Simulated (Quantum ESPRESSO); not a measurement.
# Te2Mo: orders under volume, part 2 of 2

How does volume change the magnetic state of Te2Mo?

Quantum ESPRESSO 7.5; PBE with U = 2 eV on Mo d (ortho-atomic projectors); plane waves with GBRV 1.5 PBE potentials, no spin-orbit coupling.

So far: The structure; Volume 0.92, ferro ++; Volume 0.92, antiferro q=(0,1/2,0) +-+-; Volume 0.92, no spin polarisation.

## 5. Volume 1.08, ferro ++

pw.in

```
&CONTROL
  calculation = 'scf'
  prefix = 'pwscf'
  outdir = './tmp'
  pseudo_dir = './pseudo'
  disk_io = 'nowf'
  tprnfor = .true.
  tstress = .true.
/
&SYSTEM
  ibrav = 0
  celldm(1) = 8
  nat = 6
  ntyp = 2
  ecutwfc = 40
  ecutrho = 280
  nbnd = 38
  occupations = 'smearing'
  smearing = 'fd'
  degauss = 0.00367493
  nspin = 2
  starting_magnetization(1) = 0
  starting_magnetization(2) = 0.1429
/
&ELECTRONS
  conv_thr = 1.2d-08
  electron_maxstep = 150
  mixing_beta = 0.3
/
ATOMIC_SPECIES
Te    127.6000 te_pbe_v1.uspp.F.UPF
Mo     95.9500 mo_pbe_v1.uspp.F.UPF
CELL_PARAMETERS alat
   0.8526497246547    0.0000000000000    0.0000000000000
  -0.4263248623274    0.7384163220827    0.0000000000000
   0.0000000000000    0.0000000000000    3.3865573851493
ATOMIC_POSITIONS crystal
Te      0.3333333333    0.6666666667    0.6210000000
Te      0.6666666667    0.3333333333    0.1210000000
Te      0.3333333333    0.6666666667    0.8790000000
Te      0.6666666667    0.3333333333    0.3790000000
Mo      0.3333333333    0.6666666667    0.2500000000
Mo      0.6666666667    0.3333333333    0.7500000000
K_POINTS automatic
8 8 2 0 0 0
HUBBARD {ortho-atomic}
U Mo-4d 2.0000
```

Command:

```console
> OMP_NUM_THREADS=1 mpirun -n 4 pw.x -nk 4 -in pw.in > pw.out
```

The program printed:

```text
     [... lines left out ...]
Program PWSCF v.7.5 starts
     [... lines left out ...]
     number of atoms/cell      =            6
     [... lines left out ...]
     number of electrons       =        52.00
     number of Kohn-Sham states=           38
     kinetic-energy cutoff     =      40.0000  Ry
     charge density cutoff     =     280.0000  Ry
     scf convergence threshold =      1.2E-08
     [... lines left out ...]
     24 Sym. Ops., with inversion, found (12 have fractional translation)
     [... lines left out ...]
     number of k points=    20  Fermi-Dirac smearing, width (Ry)=  0.0037
     [... lines left out ...]
     iteration # 17     ecut=    40.00 Ry     beta= 0.30
     [... lines left out ...]
     Magnetic moment per site  (integrated on atomic sphere of radius R)
     atom   1 (R=0.271)  charge=  3.3723  magn= -0.0000
     atom   2 (R=0.271)  charge=  3.3723  magn= -0.0000
     atom   3 (R=0.271)  charge=  3.3723  magn= -0.0000
     atom   4 (R=0.271)  charge=  3.3723  magn= -0.0000
     atom   5 (R=0.271)  charge= 11.7434  magn=  0.0001
     atom   6 (R=0.271)  charge= 11.7434  magn=  0.0001
     [... lines left out ...]
     Tr[ns(  5)] (up, down, total) =   2.59977  2.59964  5.19941
     [... lines left out ...]
     Tr[ns(  6)] (up, down, total) =   2.59977  2.59964  5.19941
     [... lines left out ...]
     the Fermi energy is     9.2897 ev
!    total energy              =    -384.40342647 Ry
     estimated scf accuracy    <          8.1E-09 Ry
     smearing contrib. (-TS)   =      -0.00000278 Ry
     [... lines left out ...]
     total magnetization       =     0.00 Bohr mag/cell
     absolute magnetization    =     0.00 Bohr mag/cell
     convergence has been achieved in  17 iterations
     [... lines left out ...]
     Total force =     0.054761     Total SCF correction =     0.000006
     [... lines left out ...]
          total   stress  (Ry/bohr**3)                   (kbar)     P=      -34.81
     [... lines left out ...]
```

Run time: 90 s. Hardware: 4 MPI ranks of Intel Xeon at 2.70GHz, shared host; peak memory 1 GiB.

Read from the output:

- smearing term TS: 3.79e-5 eV
- pressure: -3.481 GPa
- magnetization: 0 μB
- absolute magnetization: 0 μB
- final state: non-magnetic
- largest moment: 0 μB

## 6. A faulty input

As a test, an input with a fault in it is run.

Edit pw.in of step 5 so:

```diff
@@ -11,3 +11,2 @@
   ibrav = 0
-  celldm(1) = 8
   nat = 6
@@ -21,2 +20,3 @@
   nspin = 2
+  tot_magnetization = 400
   starting_magnetization(1) = 0
@@ -26,3 +26,3 @@
   conv_thr = 1.2d-08
-  electron_maxstep = 150
+  electron_maxstep = 75
   mixing_beta = 0.3
@@ -32,6 +32,6 @@
 Mo     95.9500 mo_pbe_v1.uspp.F.UPF
-CELL_PARAMETERS alat
-   0.8526497246547    0.0000000000000    0.0000000000000
-  -0.4263248623274    0.7384163220827    0.0000000000000
-   0.0000000000000    0.0000000000000    3.3865573851493
+CELL_PARAMETERS angstrom
+   3.5182000000    0.0000000000    0.0000000000
+  -1.7591000000    3.0468505756    0.0000000000
+   0.0000000000    0.0000000000   13.9736000000
 ATOMIC_POSITIONS crystal
```

The program printed:

```text
     [... lines left out ...]
Program PWSCF v.7.5 starts
     Error in routine setup (1):
     too few spin up bands
 %%%%%%%%%%%%%%%%%%%%%%%%%%%%%%%%%%%%%%%%%%%%%%%%%%%%%%%%%%%%%%%%%%%%%%%%%%%%%%
     stopping ...
```

Wall time 0.99 s (4 MPI ranks); peak memory 0.05 GiB.

The program refused the input before any cycle.

The program's message: “setup (1): too few spin up bands”

The fault put into the input: tot_magnetization larger than the electron count.

## 7. The series

The runs not shown differ from these in the moved quantity alone.

States, by row:

```csv
volume,ferro ++,"antiferro q=(0,1/2,0) +-+-",no spin polarisation
0.92,non-magnetic,non-magnetic,non-magnetic
0.96,non-magnetic,non-magnetic,non-magnetic
1,non-magnetic,non-magnetic,non-magnetic
1.04,non-magnetic,antiferromagnetic,non-magnetic
1.08,non-magnetic,antiferromagnetic,non-magnetic
```

Table of largest site moment by volume:

```csv
volume (factor),ferro ++ (μB),"antiferro q=(0,1/2,0) +-+- (μB)"
0.9200,2.7e-5,2.4e-4
0.9600,1.0e-5,2.2e-4
1.0000,1.1e-4,0.0249
1.0400,1.5e-4,0.523
1.0800,1.2e-4,0.797
```

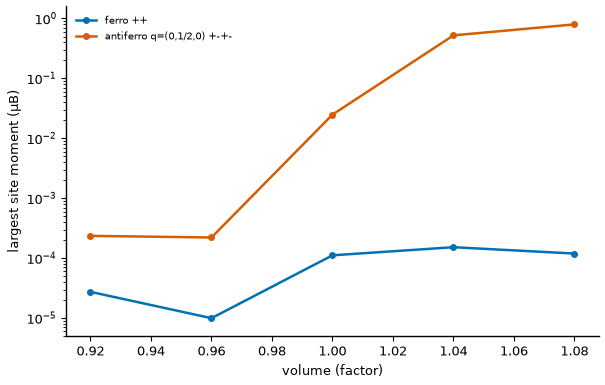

Largest site moment against volume.

The energy less that of the parallel start by volume; values in meV a seeded atom:

```csv
volume (factor),"antiferro q=(0,1/2,0) +-+-",no spin polarisation
0.9200,0,-0.0341
0.9600,2.2e-5,-0.0345
1.0000,0.00436,-0.0349
1.0400,-4.57,-0.0353
1.0800,-21.3,-0.0355
```

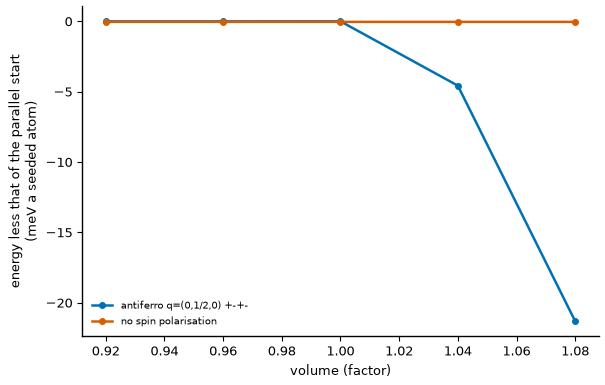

Energy less that of the parallel start, plotted against volume.

The energy over the lowest by volume; values in meV an atom:

```csv
volume (factor),ferro ++,"antiferro q=(0,1/2,0) +-+-",no spin polarisation
0.9200,122,122,122
0.9600,49.8,49.8,49.8
1.0000,11.9,11.9,11.8
1.0400,1.52,0,1.51
1.0800,13.4,6.31,13.4
```

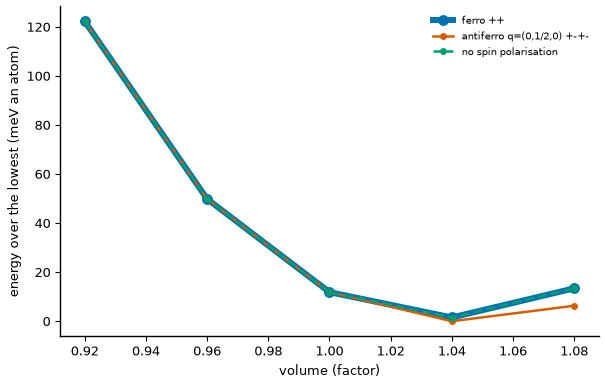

Energy over the lowest, plotted against volume.

## 8. What came out

```yaml
moment_parallel_start: 1.0e-5 to 1.5e-4 μB
states_met_from_these_starts: antiferromagnetic and non-magnetic
```

The parallel start holds no moment at any point. Some or all runs of the second start lost their moments or typed signs, and their energies are those of the state reached. The largest moment of the start antiferro q=(0,1/2,0) +-+- lies between 2.2e-4 and 0.797 μB.

[Logs and program files are shortened in this print: banners, set-up blocks, solver, clock and traceback lines can be left out without a mark of their own.]

[Logs are printed without paths, hosts, clocks, repeated set-up lines and the standing remarks that a program may print on its own settings, such as how far it seeks lower states.]

[Hosts, paths, dates, database ids (printed as entryN), source tags and the programs' standing remarks are cut or masked in the printed files.]

[Where a cell is said to come from a database of computed structures, the database is the Materials Project.]
